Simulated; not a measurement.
# Which transitions make the dielectric constant of KI?

KI, cubic, space group Fm3̄m (No. 225); a = 7.066 Å. The run used PBE, from independent transitions between the bands, on a mesh of 10 × 10 × 10 k-points, with Gaussian lines of 0.17 eV full width.

All transitions between bands add to the electrons' share of the dielectric constant, ε∞, each weighted by the inverse of its energy.

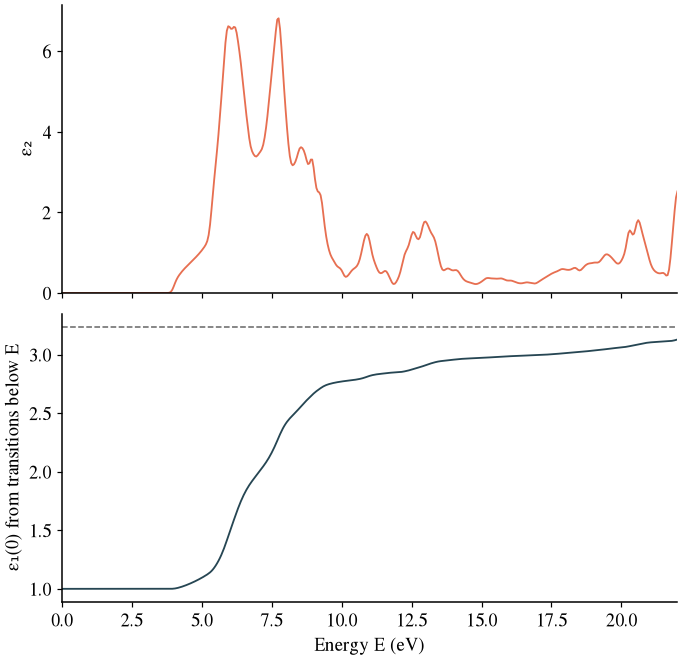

The lower curve adds up the transitions by ε₁(0) = 1 + (2/π) ∫ ε₂(E)/E dE, from zero to the energy on the axis. The dashed line marks where the run's own curve of ε₁ starts, 3.24. Half of what exceeds 1 is reached at 7.4 eV; transitions above 10 eV add 0.47. The integral ends at 3.13, so a small part comes from transitions beyond the plot. Weighted with E instead of 1/E, the same integral counts electrons: up to 22 eV it comes to 11.3 electrons for each KI.

Local fields, left out here, as a rule lower ε∞. The attraction between electron and hole is left out; it would move strength to lower energies. PBE as a rule gives too small a gap, and with it too large a dielectric constant. Spin–orbit coupling, sizeable for I, isn't included.

Values given without a source come from calculations.

Cost of the run (SCF and optical response, PBE, KI, 2 atoms, k-mesh 6×6×6, cutoff 420 eV, dense mesh 10×10×10): 9.4 s of wall time on 4 threads of Intel Xeon Platinum 8488C (Sapphire Rapids), shared host.
